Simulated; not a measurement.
# Band structure of Ac₂O₃

Ac₂O₃ in the trigonal space group P3̄m1, with a = 4.080 Å and c = 6.300 Å. The bands below were taken from an LDA calculation with spin–orbit coupling by the program (a plane-wave cutoff of 590 eV and 6 × 6 × 4 k-points). Dots are the computed points. Zero is the top of the valence band.

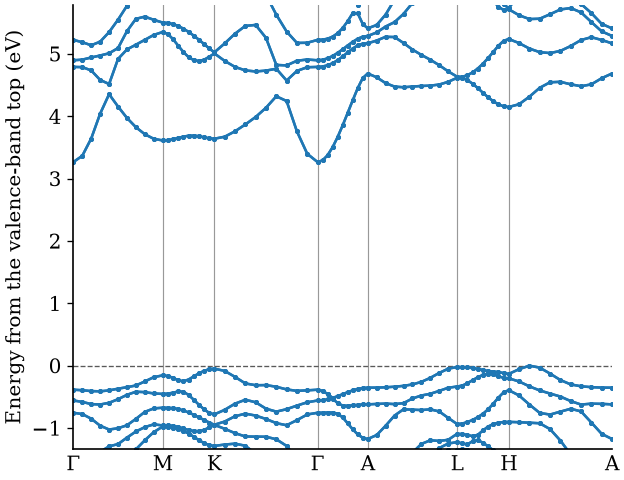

Along this path the valence-band top lies between H and A (about 20 % of the way from H) and the conduction-band bottom at Γ. The gap between them is 3.27 eV and indirect; the smallest vertical gap is 3.65 eV, at Γ. Gaps from LDA tend to fall short of measured ones, often by a third or more.

| point | highest filled (eV) | lowest empty (eV) | difference (eV) |
| --- | --- | --- | --- |
| Γ | −0.39 | 3.27 | 3.65 |
| M | −0.16 | 3.61 | 3.77 |
| K | −0.05 | 3.64 | 3.69 |
| A | −0.35 | 4.69 | 5.04 |
| L | −0.02 | 4.62 | 4.64 |
| H | −0.13 | 4.15 | 4.28 |

Measured cost: 22 s on 8 threads of AMD EPYC 7B13 (Zen 3), shared host (SCF and bands, LDA, spin-orbit, Ac2O3, 5 atoms, k-mesh 6×6×4, cutoff 590 eV).
